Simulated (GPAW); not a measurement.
# BAs (F-43m): one start, several treatments of the self-energy

Aim: compare treatments of exchange, screening and correlation for the gap of BAs (F-43m).

Calculated with GPAW 26.7.0; PBE and many-body steps on it, plane waves.

**What was measured.**

- Gap 1.82 eV: indirect gap from Tauc plot of optical absorption; UV-visible absorption, indirect Tauc plot; 300 K; bulk crystal (three thin as-grown single crystals with the same absorption edge) (“Photoluminescence mapping and time-domain thermo-photoluminescence for rapid imaging and measurement of thermal conductivity of boron arsenide”, 2019, arxiv:1910.07149).

- Gap 4.12 eV: direct gap from square of absorption coefficient, average of two samples; spectroscopic ellipsometry; 300 K; bulk crystal (CVT-grown opaque bulk crystals) (“Optical properties of cubic boron arsenide”, 2019, arxiv:1911.04914).

- Gap 2.02 eV: indirect gap from square root of absorption coefficient, average of three samples; transmission and reflection spectroscopy; 300 K; bulk crystal (CVT-grown platelets about 10 um thick) (“Optical properties of cubic boron arsenide”, 2019, arxiv:1911.04914).

### Step 1. The starting structure

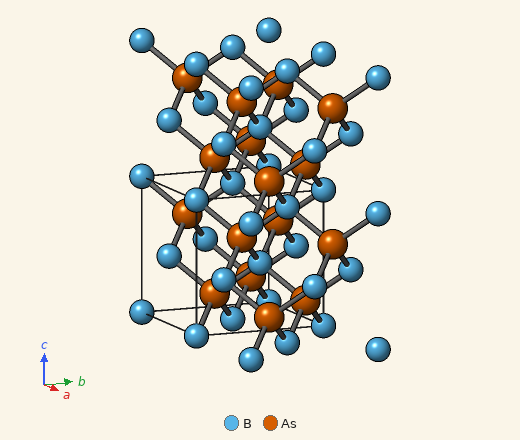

The cell as given, slightly off an axis (boron blue, arsenic orange). 2×1×2 cells are drawn. This picture shows the conventional cell, with its axes. Bonds to atoms that aren't drawn are left out. Some periodic images of atoms are drawn too.

Structure file:

```cif
data_structure
_symmetry_space_group_name_H-M 'F-43m'
_symmetry_Int_Tables_number 216
_cell_length_a 4.7770
_cell_length_b 4.7770
_cell_length_c 4.7770
_cell_angle_alpha 90.000
_cell_angle_beta 90.000
_cell_angle_gamma 90.000
_cell_volume 109.01
loop_
_atom_site_label
_atom_site_type_symbol
_atom_site_symmetry_multiplicity
_atom_site_Wyckoff_symbol
_atom_site_fract_x
_atom_site_fract_y
_atom_site_fract_z
_atom_site_occupancy
B1 B 4 a 0.00000 0.00000 0.00000 1
As1 As 4 d 0.25000 0.25000 0.75000 1
```

The cell and positions come from the Crystallography Open Database and are kept as given unless a step says otherwise.

### Step 2. Empty states on the mesh, 6×6×6 mesh, 153 bands

This step: GPAW 26.7.0; DFT, PBE, plane waves, PAW.

The sums over transitions need many empty states on a uniform mesh; this step solves for them.

run.py reads:

```python
import json
import numpy as np
from gpaw.mpi import world
from gpaw import GPAW

calc = GPAW('gs.gpw').fixed_density(kpts={'size': (6, 6, 6), 'gamma': True},
    parallel={'domain': 1, 'band': 1},
    txt='nscf.txt')
calc.diagonalize_full_hamiltonian(nbands=153)
calc.write('full.gpw', mode='all')
res = {}
kpts = calc.get_ibz_k_points()
res['kpts'] = kpts
res['eigenvalues'] = [calc.get_eigenvalues(kpt=k) for k in range(len(kpts))]
res['n_electrons'] = calc.get_number_of_electrons()

if world.rank == 0:
    with open('result.json', 'w') as f:
        json.dump(res, f, default=lambda x: x.tolist())
```

Started as:

```bash
$ mpirun -n 8 gpaw python run.py
```

Numbers of over 12 decimals in the logs are rounded to 6 here.

The log of the run:

```text
Diagonalizing LCAO Hamiltonian
Converting LCAO to pw mode
convergence criteria:
- Maximum integral of absolute [eigenst]ate change: 4e-08 eV^2 / valence electron
maximum number of iterations: 100

SCF iterations
|iter     |     time |      energy | eigst |  dens |
|iter:   1|  |             | +1.16 |       |
|iter:   2|  |             | -0.51 |       |
|iter:   3|  |             | -2.43 |       |
|iter:   4|  |             | -4.16 |       |
|iter:   5|  |             | -5.51 |       |
|iter:   6|  |             | -6.95 |       |
|iter:   7|  |             | -7.85c|       |
SCF steps: 7
  __  _  _
 | _ |_)|_||  |
 |__||  | ||/\| - 26.7.0

Input parameters:
  mode=PW(ecut=600.0),
  convergence={'density': 1e-06, 'bands': -3},
  gpts=array([20, 20, 20]),
  kpts=MonkhorstPack(size=(6, 6, 6), gamma=True),
  maxiter=100,
  nbands=11,
  occupations=Occupations(name='fermi-dirac', width=0.001, fixmagmom=False),
  parallel={'domain': 1, 'band': 1},
  xc=XC(name='PBE')
Matrix size: 941x941
# Writing to full.gpw (mode='all')
  [... matrices ...]

timing:  # [seconds]
  Total: 2.622  # ━━━━━━━━━━━━━━━━━━━━━━━━━━━━━━━━━━━━━━━━━━━━━━━━━━━━━━━━━━━
```

Run time: 8.8 s. Hardware: 8 MPI ranks of Intel Xeon Platinum 8259CL at 2.50GHz (Skylake/Cascade Lake), shared host; peak memory 1.9 GiB.

This step gave:

- gap: 1.284 eV
- k of the valence top: 0, 0, 0
- k of the conduction bottom: 0.3333, 0.3333, 0
- least direct gap: 3.293 eV
- k points computed: 16
- lowest point of the top converged band, above the valence top: 161.0015 eV

On this mesh the gap is 1.284 eV.

### Step 3. G0W0, Godby-Needs plasmon pole

G0W0 replaces the xc potential by the self-energy, built once from these orbitals. Only a window of levels is corrected, while the sums run over the empty bands that the input names.

This step: G0W0 with a vertex from the rALDA kernel on PBE, plane waves, PAW.

run.py reads:

```python
import json
import numpy as np
from gpaw.mpi import world
from gpaw.response.g0w0 import G0W0

gw = G0W0('full.gpw',
    filename='gw',
    kpts=[0, 5],
    bands=(2, 6),
    ecut=175,
    nbands=143,
    integrate_gamma='WS',
    ppa=True,
    xc='rALDA',
    fxc_mode=None,
    fxc_modes=['GWP', 'GWS', 'GWG'],
    do_GW_too=True)
gw.calculate()
res = {mode: {k: v for k, v in r.items() if k != 'sigma_eskwn'}
       for mode, r in gw.all_results.items()}

if world.rank == 0:
    with open('result.json', 'w') as f:
        json.dump(res, f, default=lambda x: x.tolist())
```

Started as:

```bash
$ mpirun -n 8 gpaw python run.py
```

The log of the run:

```text
Using integrator: PointIntegrator
FrequencyGridDescriptor(from 0.000+0.000j to 0.000+27.211j eV, 2 points)
Nonperiodic BCs:  [False False False]
Using integrator: PointIntegrator
FrequencyGridDescriptor(from 0.000+0.000j to 0.000+27.211j eV, 2 points)
Nonperiodic BCs:  [False False False]
  ___  _ _ _
 |   || | | |
 | | || | | |
 |__ ||_____|
 |___|

BZ k-points: Symmetries present (total): 24

  [... matrices ...]
216 k-points: 6 x 6 x 6 Monkhorst-Pack grid + [1/12,1/12,1/12]
16 k-points in the irreducible part of the Brillouin zone
       k-points in crystal coordinates                weights
   0:     0.00000000    0.00000000    0.00000000          1/216
   1:     0.16666667    0.16666667    0.00000000          6/216
   2:     0.16666667    0.16666667    0.16666667          8/216
   3:     0.33333333    0.16666667    0.16666667         12/216
   4:     0.33333333    0.33333333   -0.33333333         12/216
   5:     0.33333333    0.33333333    0.00000000          6/216
   6:     0.33333333    0.33333333    0.16666667         24/216
   7:     0.33333333    0.33333333    0.33333333          8/216
   8:     0.50000000    0.33333333   -0.33333333         24/216
   9:     0.50000000    0.33333333   -0.16666667         12/216
          ...
  15:     0.50000000    0.50000000    0.50000000          4/216

Distributing spins, k-points and bands (1 x 2 x 4) over 8 processes
Number of blocks: 1

Quasi particle states:
k-points (IBZ indices): [0, 5]
Band range: (2, 6)
  [... matrices ...]
Computational parameters:
Plane wave cut-off: 175 eV
Number of bands: 143
Coulomb cutoff: None
Broadening: 0.1 eV

fxc modes: GW, GWG, GWP, GWS
Kernel: rALDA
Using Godby-Needs plasmon-pole approximation:
  Fitting energy: i*E0, E0 = 1.000 Hartree
Summing all q:

Calculating screened Coulomb potential
No Coulomb truncation
FrequencyGridDescriptor(from 0.000+0.000j to 0.000+27.211j eV, 2 points)
Removing empty qpoint cache files...

Calculating chi0 body with:
    Ground state adapter containing:
    Number of spins: 1
    Number of kpoints: 216
    Number of irreducible kpoints: 16
    Number of completely occupied states: 4
    Number of partially occupied states: 4
    Occupied states memory: 0.48828125 M / cpu

    Linear response parametrization:
    q_c: [1.3877787807814457e-17, 1.3877787807814457e-17, 1.3877787807814457e-17]
    Number of frequency points: 2
    Planewave cutoff: 175.0
    Number of bands: 143
    Number of planewaves: 137
    Broadening (eta): 1e-06
    comm.size: 8
    kncomm.size: 8
    blockcomm.size: 1

    Memory estimate of potentially large arrays:
        chi0_wGG: 0.572784 M / cpu
Integrating chi0 body.

Symmetries of q_c:
    Direct symmetries (Uq -> q): 24
    Indirect symmetries (TUq -> q): 24
In total 48 allowed symmetries.

  [... matrices ...]
16 groups of equivalent kpoints. 92.592593% reduction.

Integral kind: response function
Integrating chi0 head and wings.

Symmetries of q_c:
    Direct symmetries (Uq -> q): 24
    Indirect symmetries (TUq -> q): 24
In total 48 allowed symmetries.

  [... matrices ...]
16 groups of equivalent kpoints. 92.592593% reduction.

Integral kind: response function wings
Calculating rALDA kernel at 175.0 eV cutoff
q point 0 complete
q point 1 complete
q point 2 complete
q point 3 complete
q point 4 complete
q point 5 complete
q point 6 complete
q point 7 complete
q point 8 complete
q point 9 complete
q point 10 complete
[... the further q-points ...]

Results:
f:      Occupation numbers
eps:     KS-eigenvalues [eV]
vxc:     KS vxc [eV]
exx:     Exact exchange [eV]
sigma:   Self-energies [eV]
dsigma:  Self-energy derivatives
Z:       Renormalization factors
qp:      QP-energies [eV]

k-point 0 (0): (0.000, 0.000, 0.000)                GWP
band       f     eps     vxc     exx   sigma  dsigma       Z      qp
                                                                  GWP
   2   1.000   7.977 -14.965 -16.274   0.567  -0.264   0.791   7.390
   3   1.000   7.977 -14.965 -16.274   0.567  -0.264   0.791   7.390
   4   0.000  11.270 -13.777  -9.183  -4.345  -0.260   0.793  11.468
   5   0.000  11.270 -13.777  -9.183  -4.345  -0.260   0.793  11.468
                                                                  GWS
   2   1.000   7.977 -14.965 -16.274   1.207  -0.227   0.815   7.894
   3   1.000   7.977 -14.965 -16.274   1.207  -0.227   0.815   7.894
[...]
GWG
[...]
GW
[...]
k-point 1 (5): (0.333, 0.333, 0.000)                GWP
band       f     eps     vxc     exx   sigma  dsigma       Z      qp
                                                                  GWP
[...]
GWS
[...]
GWG
[...]
GW
[...]
3   1.000   4.524 -13.805 -16.615   1.927  -0.270   0.787   3.829
   4   0.000   9.262 -12.314  -8.264  -3.921  -0.235   0.810   9.366
   5   0.000  11.124 -11.828  -7.132  -4.541  -0.236   0.809  11.249
```

Elapsed: 5.4 min, on 8 MPI ranks; peak memory 4.1 GiB.

Numbers from this step:

| Item | Value |
| --- | --- |
| gap with the vertex in the polarisability | 1.854 eV |
| gap with the vertex in the self-energy | 1.981 eV |
| gap with the vertex in both | 1.930 eV |
| G0W0 gap on the points computed | 1.906 eV |
| least direct G0W0 gap on the computed points | 4.146 eV |
| Z at the valence top | 0.8007 |
| Z at the conduction bottom | 0.8100 |
| starting gap on the mesh | 1.284 eV |
| k of the valence top | 0, 0, 0 |
| k of the conduction bottom | 0.3333, 0.3333, 0 |

The gap on the mesh goes from 1.28 eV to 1.91 eV, a correction of +0.62 eV.

### Step 4. G0W0 with rALDA vertex

run.py: that of step 3 with these lines changed.

```diff
@@ -9,4 +9,4 @@
     bands=(2, 6),
-    ecut=175,
-    nbands=143,
+    ecut=105,
+    nbands=66,
     integrate_gamma='WS',
@@ -14,5 +14,3 @@
     xc='rALDA',
-    fxc_mode=None,
-    fxc_modes=['GWP', 'GWS', 'GWG'],
-    do_GW_too=True)
+    fxc_mode='GWG')
 gw.calculate()
```

Started as:

```bash
$ mpirun -n 8 gpaw python run.py
```

The log of the run:

```text
Using integrator: PointIntegrator
FrequencyGridDescriptor(from 0.000+0.000j to 0.000+27.211j eV, 2 points)
Nonperiodic BCs:  [False False False]
Using integrator: PointIntegrator
FrequencyGridDescriptor(from 0.000+0.000j to 0.000+27.211j eV, 2 points)
Nonperiodic BCs:  [False False False]
  ___  _ _ _
 |   || | | |
 | | || | | |
 |__ ||_____|
 |___|

BZ k-points: Symmetries present (total): 24

  [... matrices ...]
216 k-points: 6 x 6 x 6 Monkhorst-Pack grid + [1/12,1/12,1/12]
16 k-points in the irreducible part of the Brillouin zone
       k-points in crystal coordinates                weights
   0:     0.00000000    0.00000000    0.00000000          1/216
   1:     0.16666667    0.16666667    0.00000000          6/216
   2:     0.16666667    0.16666667    0.16666667          8/216
[...]
9:     0.50000000    0.33333333   -0.16666667         12/216
          ...
  15:     0.50000000    0.50000000    0.50000000          4/216

Distributing spins, k-points and bands (1 x 2 x 4) over 8 processes
Number of blocks: 1

Quasi particle states:
k-points (IBZ indices): [0, 5]
Band range: (2, 6)
  [... matrices ...]
Computational parameters:
Plane wave cut-off: 105 eV
Number of bands: 66
Coulomb cutoff: None
Broadening: 0.1 eV

fxc modes: GWG
Kernel: rALDA
Using Godby-Needs plasmon-pole approximation:
  Fitting energy: i*E0, E0 = 1.000 Hartree
Summing all q:

Calculating screened Coulomb potential
No Coulomb truncation
FrequencyGridDescriptor(from 0.000+0.000j to 0.000+27.211j eV, 2 points)
Removing empty qpoint cache files...

Calculating chi0 body with:
    Ground state adapter containing:
    Number of spins: 1
    Number of kpoints: 216
    Number of irreducible kpoints: 16
    Number of completely occupied states: 4
[...]
Linear response parametrization:
    q_c: [1.3877787807814457e-17, 1.3877787807814457e-17, 1.3877787807814457e-17]
    Number of frequency points: 2
    Planewave cutoff: 105.0
    Number of bands: 66
    Number of planewaves: 59
    Broadening (eta): 1e-06
    comm.size: 8
    kncomm.size: 8
    blockcomm.size: 1

    Memory estimate of potentially large arrays:
        chi0_wGG: 0.106232 M / cpu
Integrating chi0 body.

Symmetries of q_c:
    Direct symmetries (Uq -> q): 24
    Indirect symmetries (TUq -> q): 24
In total 48 allowed symmetries.

  [... matrices ...]
16 groups of equivalent kpoints. 92.592593% reduction.

Integral kind: response function
Integrating chi0 head and wings.

Symmetries of q_c:
    Direct symmetries (Uq -> q): 24
    Indirect symmetries (TUq -> q): 24
In total 48 allowed symmetries.

  [... matrices ...]
16 groups of equivalent kpoints. 92.592593% reduction.

Integral kind: response function wings
Calculating rALDA kernel at 105.0 eV cutoff
q point 0 complete
q point 1 complete
q point 2 complete
[...]
q point 9 complete
q point 10 complete
[... the further q-points ...]

Results:
f:      Occupation numbers
eps:     KS-eigenvalues [eV]
vxc:     KS vxc [eV]
exx:     Exact exchange [eV]
sigma:   Self-energies [eV]
dsigma:  Self-energy derivatives
Z:       Renormalization factors
qp:      QP-energies [eV]

k-point 0 (0): (0.000, 0.000, 0.000)                GWG
band       f     eps     vxc     exx   sigma  dsigma       Z      qp
                                                                  GWG
   2   1.000   7.977 -14.965 -16.274   1.239  -0.238   0.808   7.920
   3   1.000   7.977 -14.965 -16.274   1.239  -0.238   0.808   7.920
   4   0.000  11.270 -13.777  -9.183  -3.634  -0.233   0.811  12.049
[...]
k-point 1 (5): (0.333, 0.333, 0.000)                GWG
band       f     eps     vxc     exx   sigma  dsigma       Z      qp
                                                                  GWG
[...]
4   0.000   9.262 -12.314  -8.264  -3.374  -0.221   0.819   9.815
   5   0.000  11.124 -11.828  -7.132  -3.969  -0.222   0.818  11.719
```

Elapsed: 46 s, on 8 MPI ranks; peak memory 3 GiB; 6.1 min of CPU time.

Numbers from this step:

```
quasiparticle gap on the points computed              : 1.895 eV
least direct quasiparticle gap on the computed points : 4.129 eV
Z at the valence top                                  : 0.8081
Z at the conduction bottom                            : 0.8191
starting gap on the mesh                              : 1.284 eV
k of the valence top                                  : 0, 0, 0
k of the conduction bottom                            : 0.3333, 0.3333, 0
```

Against G0W0 in GPAW (6×6×6 mesh, 143 bands, screening to 175 eV, Godby-Needs plasmon pole), the gap moves by −0.011 eV.

### Step 5. Side by side

Times are wall times on 8 MPI ranks of Intel Xeon Platinum 8259CL at 2.50GHz (Skylake/Cascade Lake), shared host, good to a factor of about two.

| run | mesh | bands | screening cutoff (eV) | DFT gap (eV) | gap on the mesh (eV) | direct (eV) | time |
| --- | --- | --- | --- | --- | --- | --- | --- |
| G0W0, Godby-Needs plasmon pole | 6×6×6 | 143 | 175 | 1.284 | 1.906 | 4.146 | 5.4 min |
| G0W0 with rALDA vertex | 6×6×6 | 66 | 105 | 1.284 | 1.895 | 4.129 | 46 s |

### Step 6. Summary of results

```json
{"G0W0, Godby-Needs plasmon pole": "1.906 eV", "G0W0 with rALDA vertex": "1.895 eV", "known limits": "not at the basis limit; no spin-orbit coupling"}
```

What this shows: G0W0 with rALDA vertex: −0.011 eV against G0W0, Godby-Needs plasmon pole, at other bands or cutoff, so not like for like. With the rALDA kernel as a vertex the gap is 1.85 eV (in the polarisability), 1.98 eV (in the self-energy) and 1.93 eV (in both), against 1.91 eV without. Against experiment, by G0W0, Godby-Needs plasmon pole: the gap of 1.91 eV lies +0.09 eV from the measured 1.82 eV (indirect, 300 K, 2019); the direct gap of 4.15 eV lies +0.03 eV from the measured 4.12 eV (direct, 300 K, 2019); the gap of 1.91 eV lies −0.11 eV from the measured 2.02 eV (indirect, 300 K, 2019). An exciton line or allowed optical edge lies below the quasiparticle gap by the binding energy; a forbidden edge can push the onset above it. These are gaps on the mesh, at modest bands and cutoff. The calculation has static nuclei and no excitons; a measured gap holds zero-point and thermal motion, which mostly lowers it. Bands and cutoff are finite, so the gap is not at the basis limit. The miss can reach some tenths of an eV and take either sign; the mesh is an error of its own. These stock PAW sets were not made for GW; the filled d or f shell of As lies in the frozen core, which bears on start and correction. In the G0W0 runs levels were corrected at 2 k points alone, so a gap called «on the mesh» is the least over those, and an edge elsewhere would be missed. The many-body steps are scalar-relativistic: spin-orbit coupling is not in them.

[Paths, hosts, dates, memory and timing lines, banners, echoed tables and standing remarks are left out of the program output.]

[Logs are printed without paths, hosts, clocks, repeated set-up lines and the standing remarks that a program may print on its own settings, such as how far it seeks lower states.]

[Runs of the session that timed out or met a known fault of the program may be left out.]

[Hosts, paths, dates, database ids (printed as entryN), source tags and the programs' standing remarks are cut or masked in the printed files.]
